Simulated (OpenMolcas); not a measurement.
# HF/aug-cc-pVTZ run of ClF (chlorine monofluoride)

Wanted: a single-point energy of ClF (chlorine monofluoride). 

Program for the calculation: OpenMolcas 26.06.

9 further runs of the same task are left out: 9 set aside as unsound or not needed.

**What was measured.**

From NIST CCCBDB, for the gas: dipole moment 0.88 D.

The runs below are set against these values where they give the same quantity.

### Step 1. The molecule

ClF: 2 atoms, total charge 0, spin state singlet. As SMILES, `FCl`. Geometry: relaxed at PBE0-D4/def2-TZVP.

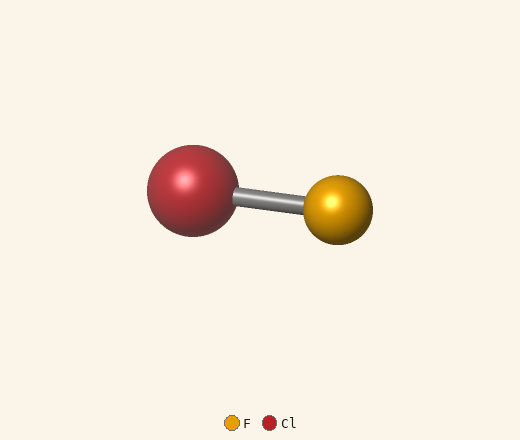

Viewed from a chosen angle; fluorine amber, chlorine red.

### Step 2. The energy at HF/aug-cc-pVTZ

job.input reads:

```
* ClF Hartree-Fock

&GATEWAY
 BasLib=$CurrDir
 Coord
 2
 bohr
 F      0.00000000     0.00000000     0.05912953
 Cl     0.00000000     0.00000000     3.11986224
 Basis=aug-cc-pVTZ
 Group=NoSym

&SEWARD

&SCF
 Thresholds=1e-09 1e-06 1e-06 1e-05
 PrOrbitals=1 1
```

The basis set aug-cc-pVTZ is read from a file made from the Basis Set Exchange's data (not shown).

Started as:

```
$ export MOLCAS_MEM=1860
$ pymolcas job.input > job.log
```

Standard output:

```text
--- Start Module: gateway ---
[...]
--- Stop Module: gateway /rc=_RC_ALL_IS_WELL_ ---
--- Start Module: seward ---
[...]
      Basis functions           96
--- Stop Module: seward /rc=_RC_ALL_IS_WELL_ ---
[...]
--- Start Module: scf ---
[...]
       Convergence after  11 Iterations
[...]
::    Total SCF energy                               -558.9045905961
[...]
      Total spin, S                                     0.0000000000
[...]
      Total electronic charge=   26.000000
      Total            charge=   -0.000000
[...]
      Dipole Moment (debye):
      Origin of the operator (angstrom)=    0.0000    0.0000    1.0808
                   X= -5.7066E-17               Y= -1.4703E-15               Z=  1.0836E+00           Total=  1.0836E+00
      Quadrupole Moment (debye*angstrom):
[...]
--- Stop Module: scf /rc=_RC_ALL_IS_WELL_ ---
[...]
```

Run time: 4.5 s. Hardware: 1 thread of Arm Neoverse V1, shared host; peak memory 0.53 GiB.

### Step 3. Summary of results

At HF/aug-cc-pVTZ:

| quantity | value |
| --- | --- |
| total energy | -558.90459 Eh |
| dipole moment | 1.08 D |
| HOMO energy | -13.40 eV |
| LUMO energy | 1.08 eV |
| HOMO–LUMO gap | 14.49 eV |

In words: The measured dipole moment is 0.88 D (NIST CCCBDB); the computed value is 0.20 D (23 %) too high.
